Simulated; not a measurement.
**AlSiH (singlet): wave-function methods side by side at distance Si1–Al2 = 2.158 Å, 6-31G**

How much of the correlation energy of AlSiH (singlet) does each wave-function method recover here?

Method: 6-31G, core rule «outside noble gas», up to 10 orbitals frozen; program: unnamed code, Gaussian basis.

To be run: UHF; CCSD(T) on RHF; BCCD(T) on RHF; CISD; CCSDT(Q) on RHF; CCSDT(Q) on UHF; CCSDTQ on RHF; CCSDTQ on UHF; CASSCF and MRCISD+Q, 2 electrons in 2 orbitals; CASSCF and NEVPT2, 2 electrons in 2 orbitals; CASSCF and MRCISD+Q, 8 electrons in 9 orbitals; CASSCF and NEVPT2, 8 electrons in 9 orbitals; Full CI.

34 further runs of the same task are left out: 2 for a known fault of the program, 29 that didn't finish, 3 set aside as unsound or not needed.

### Step 1. What is computed

The geometry derives from a PBE0/def2-TZVP stationary point (not a proven minimum). One bond is set to the value named and the two fragments are kept rigid.

3 atoms, charge 0, spin multiplicity 1.

Atoms are counted from 1 here; the program's logs count them from 0.

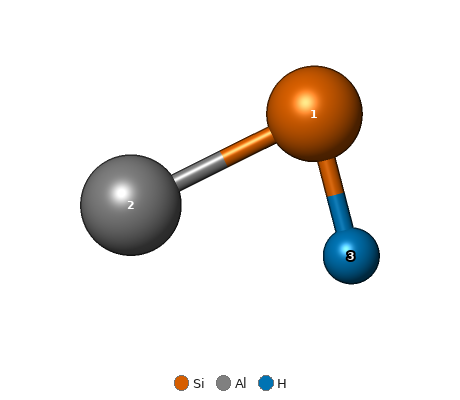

The structure; silicon orange, aluminium grey, hydrogen blue; atoms are numbered from 1 in the order of the file.

As a file:

```xyz
3
AlHSi
Si    0.0000   -0.0589    1.0428
Al    0.0000    0.0067   -1.1142
H     0.0000    1.4622    0.7716
```

In the tables R marks a restricted determinant and U an unrestricted one; 'valence' is the active space of 8 electrons in 9 orbitals; 'pair' is the active space of 2 electrons in 2 orbitals; energies count from the table's Hartree-Fock row.

### Step 2. UHF

The input, in.yaml:

```yaml
crystal:
  periodic: [false, false, false]
  atoms:
    - {symbol: Si, position_ang: [0.000000, -0.058872, 1.042757]}
    - {symbol: Al, position_ang: [0.000000, 0.006659, -1.114248]}
    - {symbol: H, position_ang: [0.000000, 1.462151, 0.771646]}
basis:
  gaussian: {orbitals: 6-31G}
magnetization: {spin_polarized: true, initial_magnetization: 0}
hamiltonian: {xc: hf}
output: {orbitals: {seedname: orbitals}}
```

Started as:

```bash
$ dft run in.yaml --threads 1 --pin off --events-out ev --progress --plain --max-ram 2393MiB
```

The program printed:

```text
Functional definition: HF
  name "HF"
  cite "Fock, Z. Phys. 61, 126 (1930) doi:10.1007/BF01340294"
  parent pbe
  exchange = exact_x
  correlation = 0
310 factors; integrals over basis functions are off by at most 2.1e-4 eV
mean field evaluation 1: about -14454.3832 eV, gradient 7.6e0 eV
mean field evaluation 2: about -14454.3861 eV, gradient 7.5e0 eV
mean field evaluation 4: about -14455.2096 eV, gradient 6.3e-1 eV
mean field evaluation 8: about -14455.2203 eV, gradient 1.9e-3 eV
mean field evaluation 16: about -14455.2266 eV, gradient 1.7e-1 eV
mean field evaluation 32: about -14455.7922 eV, gradient 1.5e-2 eV
mean field evaluation 64: about -14456.2594 eV, gradient 2.3e-1 eV
mean field evaluation 96: about -14456.2135 eV, gradient 9.2e-1 eV
mean field evaluation 128: about -14455.2203 eV, gradient 1.9e-4 eV
mean field -14456.30159394 eV, -531.2592847443 hartree, gradient 4.8e-6 eV, S^2 1.189420; 9 other end points of the search recorded, 0 dependent functions left out
reference -14456.30159394 eV, -531.2592847443 hartree; 14, 14 occupied and 14, 14 virtual orbitals, 310 factors
Total energy: -14456.30159394 eV, -531.2592847443 hartree
```

Wall time 0.48 s (1 thread of Arm Neoverse V2, shared host).

From the report: ⟨S²⟩ of the determinant 1.189 (pure singlet: 0.00). The determinant is far from a pure spin state, so its energy mixes those of several spin states (harmless only where they are near-degenerate, as at dissociation).

The unrestricted solution breaks the spin symmetry, so the restricted determinant is unstable here.

### Step 3. CCSD(T) on RHF

Edit in.yaml of step 2 so:

```diff
@@ -8,4 +8,3 @@
   gaussian: {orbitals: 6-31G}
-magnetization: {spin_polarized: true, initial_magnetization: 0}
-hamiltonian: {xc: hf}
-output: {orbitals: {seedname: orbitals}}
+magnetization: {spin_polarized: false}
+correlation: {method: ccsd_t, electrons: outside_noble_gas}
```

Launched as before.

The program printed, shortened:

```text
Functional definition: HF
  name "HF"
  cite "Fock, Z. Phys. 61, 126 (1930) doi:10.1007/BF01340294"
  parent pbe
[...]
310 factors; integrals over basis functions are off by at most 2.1e-4 eV
[...]
mean field -14455.23831325 eV, -531.2202098995 hartree, gradient 2.3e-6 eV, S^2 0.000000; 11 other end points of the search recorded, 0 dependent functions left out; unrestricted orbitals would lower it
determinant -14455.23831325 eV, -531.2202098995 hartree, with singles and doubles -14458.54778603 eV, -531.3418307810 hartree
determinant -14455.22028118 eV, -531.2195472330 hartree, with singles and doubles -14458.62337183 eV, -531.3446085079 hartree
determinant -14454.99667237 eV, -531.2113297609 hartree, with singles and doubles -14457.52729489 eV, -531.3043284234 hartree
determinant -14455.23831325 eV, -531.2202098995 hartree, with singles and doubles -14458.61399843 eV, -531.3442640419 hartree
determinant -14455.22028118 eV, -531.2195472330 hartree, with singles and doubles -14458.62241677 eV, -531.3445734099 hartree
[...]
unrestricted determinant -14456.30159394 eV, -531.2592847442 hartree, S^2 1.1894
10 core orbitals not correlated: weight in the atoms' cores, before any rotation towards them, 1.000 or more for the frozen orbitals, at most 0.000 for the correlated occupied ones
reference -14455.22028118 eV, -531.2195472330 hartree; 4, 4 occupied and 14, 14 virtual orbitals, 310 factors
second order -2.67910092 eV of doubles, -0.00000000 eV of singles
cycle   1  -3.40213404 eV  change    1.6e-6 eV  update   3.4e-6
perturbative correction -0.14845372 eV, -0.0054555735 hartree
Total energy: -14458.77086893 eV, -531.3500289263 hartree
```

It took 0.99 s on 1 thread of Arm Neoverse V2, shared host.

From the report: correlation -3.5506 eV; T1 0.039; largest double amplitude 0.17.

### Step 4. BCCD(T) on RHF

Edit in.yaml of step 3 so:

```diff
@@ -9,2 +9,2 @@
 magnetization: {spin_polarized: false}
-correlation: {method: ccsd_t, electrons: outside_noble_gas}
+correlation: {method: bccd_t, electrons: outside_noble_gas}
```

Same command.

The program printed, shortened:

```text
Functional definition: HF
  name "HF"
  cite "Fock, Z. Phys. 61, 126 (1930) doi:10.1007/BF01340294"
  parent pbe
[...]
310 factors; integrals over basis functions are off by at most 2.1e-4 eV
[...]
mean field -14455.23831325 eV, -531.2202098995 hartree, gradient 2.3e-6 eV, S^2 0.000000; 11 other end points of the search recorded, 0 dependent functions left out; unrestricted orbitals would lower it
determinant -14455.23831325 eV, -531.2202098995 hartree, with singles and doubles -14458.54778603 eV, -531.3418307810 hartree
determinant -14455.22028118 eV, -531.2195472330 hartree, with singles and doubles -14458.62337183 eV, -531.3446085079 hartree
determinant -14454.99667237 eV, -531.2113297609 hartree, with singles and doubles -14457.52729489 eV, -531.3043284234 hartree
determinant -14455.23831325 eV, -531.2202098995 hartree, with singles and doubles -14458.61399843 eV, -531.3442640419 hartree
determinant -14455.22028118 eV, -531.2195472330 hartree, with singles and doubles -14458.62241677 eV, -531.3445734099 hartree
[...]
unrestricted determinant -14456.30159394 eV, -531.2592847442 hartree, S^2 1.1894
10 core orbitals not correlated: weight in the atoms' cores, before any rotation towards them, 1.000 or more for the frozen orbitals, at most 0.000 for the correlated occupied ones
reference -14455.22028118 eV, -531.2195472330 hartree; 4, 4 occupied and 14, 14 virtual orbitals, 310 factors
second order -2.67910092 eV of doubles, -0.00000000 eV of singles
cycle   1  -3.36539128 eV  change    3.7e-2 eV  update   1.8e-2
[...]
cycle  11  -3.36989469 eV  change    2.1e-6 eV  update   3.8e-6
perturbative correction -0.17698681 eV, -0.0065041454 hartree
Total energy: -14458.76716268 eV, -531.3498927242 hartree
```

It took 1.1 s on 1 thread of Arm Neoverse V2, shared host.

From the report: correlation -3.5469 eV; largest double amplitude 0.18.

### Step 5. CISD

Edit in.yaml of step 4 so:

```diff
@@ -8,3 +8,2 @@
   gaussian: {orbitals: 6-31G}
-magnetization: {spin_polarized: false}
-correlation: {method: bccd_t, electrons: outside_noble_gas}
+correlation: {active_space: {ras: {orbitals: [4, 0, 14], electrons: 8, max_holes: 2, max_particles: 2}, fixed_orbitals: true}}
```

Same command.

The program printed:

```text
Functional definition: HF
  name "HF"
  cite "Fock, Z. Phys. 61, 126 (1930) doi:10.1007/BF01340294"
  parent pbe
  exchange = exact_x
  correlation = 0
310 factors; integrals over basis functions are off by at most 2.1e-4 eV
mean field evaluation 1: about -14454.3832 eV, gradient 1.1e1 eV
mean field evaluation 2: about -14454.3861 eV, gradient 1.1e1 eV
mean field evaluation 4: about -14455.2096 eV, gradient 8.9e-1 eV
mean field evaluation 8: about -14455.2203 eV, gradient 2.5e-3 eV
mean field evaluation 16: about -14455.2305 eV, gradient 4.4e-1 eV
mean field evaluation 32: about -14455.2203 eV, gradient 3.9e-4 eV
mean field evaluation 64: about -14455.2048 eV, gradient 1.1e0 eV
mean field evaluation 96: about -14455.2380 eV, gradient 7.2e-2 eV
mean field -14455.23831325 eV, -531.2202098995 hartree, gradient 2.3e-6 eV, S^2 0.000000; 10 other end points of the search recorded, 0 dependent functions left out
reference -14455.23831325 eV, -531.2202098995 hartree; 14, 14 occupied and 14, 14 virtual orbitals, 310 factors
state -14458.20402982 eV, -531.3291979732 hartree
Total energy: -14458.20402982 eV, -531.3291979732 hartree
```

It took 0.45 s on 1 thread of Arm Neoverse V2, shared host.

From the report: 4,341 determinants.

### Step 6. CCSDT(Q) on RHF

Edit in.yaml of step 5 so:

```diff
@@ -8,2 +8,3 @@
   gaussian: {orbitals: 6-31G}
-correlation: {active_space: {ras: {orbitals: [4, 0, 14], electrons: 8, max_holes: 2, max_particles: 2}, fixed_orbitals: true}}
+magnetization: {spin_polarized: false}
+correlation: {method: ccsdt_q, electrons: outside_noble_gas}
```

Launched as before.

The program printed, shortened:

```text
Functional definition: HF
  name "HF"
  cite "Fock, Z. Phys. 61, 126 (1930) doi:10.1007/BF01340294"
  parent pbe
[...]
564 factors; integrals over basis functions are off by at most 6.8e-8 eV
[...]
mean field -14455.23839565 eV, -531.2202129277 hartree, gradient 2.9e-6 eV, S^2 0.000000; 11 other end points of the search recorded, 0 dependent functions left out; unrestricted orbitals would lower it
determinant -14455.23839565 eV, -531.2202129277 hartree, with singles and doubles -14458.54789382 eV, -531.3418347419 hartree
determinant -14455.22037023 eV, -531.2195505058 hartree, with singles and doubles -14458.62346512 eV, -531.3446119361 hartree
determinant -14454.99673215 eV, -531.2113319579 hartree, with singles and doubles -14457.52736428 eV, -531.3043309731 hartree
determinant -14455.23839565 eV, -531.2202129277 hartree, with singles and doubles -14458.61409694 eV, -531.3442676617 hartree
determinant -14455.22037023 eV, -531.2195505058 hartree, with singles and doubles -14458.62251245 eV, -531.3445769260 hartree
[...]
unrestricted determinant -14456.30168904 eV, -531.2592882390 hartree, S^2 1.1894
10 core orbitals not correlated: weight in the atoms' cores, before any rotation towards them, 1.000 or more for the frozen orbitals, at most 0.000 for the correlated occupied ones
reference -14455.22037023 eV, -531.2195505058 hartree; 4, 4 occupied and 14, 14 virtual orbitals, 564 factors
second order -2.67914344 eV of doubles, -0.00000000 eV of singles
cycle   1  -3.03254847 eV  change   -3.5e-1 eV  update   1.2e-1
[...]
cycle  20  -3.57467716 eV  change    3.3e-7 eV  update   3.8e-7
perturbative correction -0.02133019 eV, -0.0007838702 hartree
Total energy: -14458.81637759 eV, -531.3517013386 hartree
```

Run time: 1.7 s. Hardware: 1 thread of Arm Neoverse V2, shared host.

From the report: correlation -3.5960 eV; T1 0.038; largest double amplitude 0.19.

### Step 7. CCSDT(Q) on UHF

Edit in.yaml of step 6 so:

```diff
@@ -8,3 +8,3 @@
   gaussian: {orbitals: 6-31G}
-magnetization: {spin_polarized: false}
+magnetization: {spin_polarized: true, initial_magnetization: 0}
 correlation: {method: ccsdt_q, electrons: outside_noble_gas}
```

Launched as before.

The program printed, shortened:

```text
Functional definition: HF
  name "HF"
  cite "Fock, Z. Phys. 61, 126 (1930) doi:10.1007/BF01340294"
  parent pbe
[...]
564 factors; integrals over basis functions are off by at most 6.8e-8 eV
[...]
mean field -14456.30168904 eV, -531.2592882391 hartree, gradient 4.1e-6 eV, S^2 1.189424; 25 other end points of the search recorded, 0 dependent functions left out
determinant -14456.30168904 eV, -531.2592882391 hartree, with singles and doubles -14458.75114602 eV, -531.3493041226 hartree
determinant -14456.23501924 eV, -531.2568381691 hartree, with singles and doubles -14458.70442311 eV, -531.3475870876 hartree
determinant -14455.79428140 eV, -531.2406413523 hartree, with singles and doubles -14458.49822864 eV, -531.3400095804 hartree
determinant -14455.71111259 eV, -531.2375849549 hartree, with singles and doubles -14458.59780982 eV, -531.3436691214 hartree
[...]
determinant -14455.22037023 eV, -531.2195505058 hartree, with singles and doubles -14458.62296792 eV, -531.3445936645 hartree
determinant -14454.99673302 eV, -531.2113319900 hartree, with singles and doubles -14457.52806473 eV, -531.3043567142 hartree
10 core orbitals not correlated: weight in the atoms' cores, before any rotation towards them, 1.000 or more for the frozen orbitals, at most 0.000 for the correlated occupied ones
reference -14456.30168904 eV, -531.2592882391 hartree; 4, 4 occupied and 14, 14 virtual orbitals, 564 factors
second order -1.58506567 eV of doubles, -0.00000000 eV of singles
cycle   1  -1.99299506 eV  change   -4.1e-1 eV  update   9.4e-2
[...]
cycle  30  -2.68228842 eV  change    8.5e-7 eV  update   5.3e-7
perturbative correction -0.03430610 eV, -0.0012607259 hartree
WARN: the results are in doubt because among natural orbitals full CI differs from the method by +0.106 eV
Total energy: -14459.01828356 eV, -531.3591212462 hartree
In doubt: among natural orbitals full CI differs from the method by +0.106 eV
```

Wall time 5.5 s (1 thread of Arm Neoverse V2, shared host).

From the report: ⟨S²⟩ of the determinant 1.189 (pure singlet: 0.00); correlation -2.7166 eV; T1 0.058; largest double amplitude 0.46. The determinant is far from a pure spin state, so its energy mixes those of several spin states (harmless only where they are near-degenerate, as at dissociation). Mind the lines of doubt at the end of the log.

### Step 8. CCSDTQ on RHF

Edit in.yaml of step 7 so:

```diff
@@ -8,3 +8,3 @@
   gaussian: {orbitals: 6-31G}
-magnetization: {spin_polarized: true, initial_magnetization: 0}
-correlation: {method: ccsdt_q, electrons: outside_noble_gas}
+magnetization: {spin_polarized: false}
+correlation: {method: ccsdtq, electrons: outside_noble_gas}
```

The command is unchanged.

The program printed, shortened:

```text
Functional definition: HF
  name "HF"
  cite "Fock, Z. Phys. 61, 126 (1930) doi:10.1007/BF01340294"
  parent pbe
[...]
564 factors; integrals over basis functions are off by at most 6.8e-8 eV
[...]
mean field -14455.23839565 eV, -531.2202129277 hartree, gradient 2.9e-6 eV, S^2 0.000000; 11 other end points of the search recorded, 0 dependent functions left out; unrestricted orbitals would lower it
determinant -14455.23839565 eV, -531.2202129277 hartree, with singles and doubles -14458.54789382 eV, -531.3418347419 hartree
determinant -14455.22037023 eV, -531.2195505058 hartree, with singles and doubles -14458.62346512 eV, -531.3446119361 hartree
determinant -14454.99673215 eV, -531.2113319579 hartree, with singles and doubles -14457.52736428 eV, -531.3043309731 hartree
determinant -14455.23839565 eV, -531.2202129277 hartree, with singles and doubles -14458.61409694 eV, -531.3442676617 hartree
determinant -14455.22037023 eV, -531.2195505058 hartree, with singles and doubles -14458.62251245 eV, -531.3445769260 hartree
[...]
unrestricted determinant -14456.30168904 eV, -531.2592882390 hartree, S^2 1.1894
10 core orbitals not correlated: weight in the atoms' cores, before any rotation towards them, 1.000 or more for the frozen orbitals, at most 0.000 for the correlated occupied ones
reference -14455.22037023 eV, -531.2195505058 hartree; 4, 4 occupied and 14, 14 virtual orbitals, 564 factors
second order -2.67914344 eV of doubles, -0.00000000 eV of singles
cycle   1  -3.03254796 eV  change   -3.5e-1 eV  update   1.2e-1
[...]
cycle  20  -3.59583432 eV  change   -2.0e-7 eV  update   8.0e-7
Total energy: -14458.81620455 eV, -531.3516949797 hartree
```

Run time: 6 s. Hardware: 1 thread of Arm Neoverse V2, shared host.

From the report: correlation -3.5958 eV; T1 0.037; largest double amplitude 0.19.

### Step 9. CCSDTQ on UHF

Edit in.yaml of step 8 so:

```diff
@@ -8,3 +8,3 @@
   gaussian: {orbitals: 6-31G}
-magnetization: {spin_polarized: false}
+magnetization: {spin_polarized: true, initial_magnetization: 0}
 correlation: {method: ccsdtq, electrons: outside_noble_gas}
```

Launched as before.

The program printed, shortened:

```text
Functional definition: HF
  name "HF"
  cite "Fock, Z. Phys. 61, 126 (1930) doi:10.1007/BF01340294"
  parent pbe
[...]
564 factors; integrals over basis functions are off by at most 6.8e-8 eV
[...]
mean field -14456.30168904 eV, -531.2592882391 hartree, gradient 4.1e-6 eV, S^2 1.189424; 25 other end points of the search recorded, 0 dependent functions left out
determinant -14456.30168904 eV, -531.2592882391 hartree, with singles and doubles -14458.75114602 eV, -531.3493041226 hartree
determinant -14456.23501924 eV, -531.2568381691 hartree, with singles and doubles -14458.70442311 eV, -531.3475870876 hartree
determinant -14455.79428140 eV, -531.2406413523 hartree, with singles and doubles -14458.49822864 eV, -531.3400095804 hartree
determinant -14455.71111259 eV, -531.2375849549 hartree, with singles and doubles -14458.59780982 eV, -531.3436691214 hartree
[...]
determinant -14455.22059516 eV, -531.2195587716 hartree, with singles and doubles -14458.62428617 eV, -531.3446421091 hartree
determinant -14455.22037023 eV, -531.2195505058 hartree, with singles and doubles -14458.62296792 eV, -531.3445936645 hartree
determinant -14454.99673302 eV, -531.2113319900 hartree, with singles and doubles -14457.52806473 eV, -531.3043567142 hartree
10 core orbitals not correlated: weight in the atoms' cores, before any rotation towards them, 1.000 or more for the frozen orbitals, at most 0.000 for the correlated occupied ones
reference -14456.30168904 eV, -531.2592882391 hartree; 4, 4 occupied and 14, 14 virtual orbitals, 564 factors
second order -1.58506567 eV of doubles, -0.00000000 eV of singles
cycle   1  -1.99299506 eV  change   -4.1e-1 eV  update   9.4e-2
[...]
cycle  34  -2.76592677 eV  change   -5.4e-7 eV  update   6.8e-7
WARN: the results are in doubt because among natural orbitals full CI differs from the method by +0.215 eV
Total energy: -14459.06761581 eV, -531.3609341730 hartree
In doubt: among natural orbitals full CI differs from the method by +0.215 eV
```

Run time: 40 s. Hardware: 1 thread of Arm Neoverse V2, shared host.

From the report: ⟨S²⟩ of the determinant 1.189 (pure singlet: 0.00); correlation -2.7659 eV; T1 0.052; largest double amplitude 0.82. The determinant is far from a pure spin state, so its energy mixes those of several spin states (harmless only where they are near-degenerate, as at dissociation). Mind the lines of doubt at the end of the log.

### Step 10. CASSCF and MRCISD+Q, 2 electrons in 2 orbitals

Edit in.yaml of step 9 so:

```diff
@@ -8,3 +8,2 @@
   gaussian: {orbitals: 6-31G}
-magnetization: {spin_polarized: true, initial_magnetization: 0}
-correlation: {method: ccsdtq, electrons: outside_noble_gas}
+correlation: {method: fic_mrcisd_q, electrons: outside_noble_gas, active_space: {window: {electrons: 2, orbitals: 2}}}
```

Launched as before.

The program printed, shortened:

```text
Functional definition: HF
  name "HF"
  cite "Fock, Z. Phys. 61, 126 (1930) doi:10.1007/BF01340294"
  parent pbe
[...]
310 factors; integrals over basis functions are off by at most 2.1e-4 eV
[...]
mean field -14455.23831325 eV, -531.2202098995 hartree, gradient 2.3e-6 eV, S^2 0.000000; 10 other end points of the search recorded, 0 dependent functions left out; unrestricted orbitals would lower it
reference -14455.22028118 eV, -531.2195472330 hartree; 14, 14 occupied and 14, 14 virtual orbitals, 310 factors
state -14456.00616713 eV, -531.2484280092 hartree
contracted CI cycle   1: correlation 0.00000000 eV, 0.0000000000 hartree, residual 8.56e0 eV
contracted CI cycle   2: correlation -2.27398237 eV, -0.0835673108 hartree, residual 2.01e0 eV
contracted CI cycle   3: correlation -2.43959976 eV, -0.0896536377 hartree, residual 7.90e-1 eV
contracted CI cycle   4: correlation -2.46719088 eV, -0.0906675924 hartree, residual 3.49e-1 eV
contracted CI cycle   5: correlation -2.47378043 eV, -0.0909097541 hartree, residual 1.95e-1 eV
contracted CI cycle   6: correlation -2.47579309 eV, -0.0909837178 hartree, residual 9.83e-2 eV
contracted CI cycle   7: correlation -2.47638504 eV, -0.0910054716 hartree, residual 5.45e-2 eV
contracted CI cycle   8: correlation -2.47655619 eV, -0.0910117613 hartree, residual 2.80e-2 eV
contracted CI cycle   9: correlation -2.47659990 eV, -0.0910133676 hartree, residual 1.32e-2 eV
contracted CI cycle  10: correlation -2.47660861 eV, -0.0910136877 hartree, residual 5.51e-3 eV
contracted CI cycle  11: correlation -2.47661024 eV, -0.0910137474 hartree, residual 2.58e-3 eV
contracted CI cycle  12: correlation -2.47661060 eV, -0.0910137607 hartree, residual 1.23e-3 eV
state -14456.00616713 eV, -531.2484280092 hartree; corrected -14458.78440177 eV, -531.3505262489 hartree
Total energy: -14458.78440177 eV, -531.3505262489 hartree
```

Run time: 0.9 s. Hardware: 1 thread of Arm Neoverse V2, shared host.

From the report: 4 determinants; active occupations 1.79, 0.21.

[end of part 1 of 2]
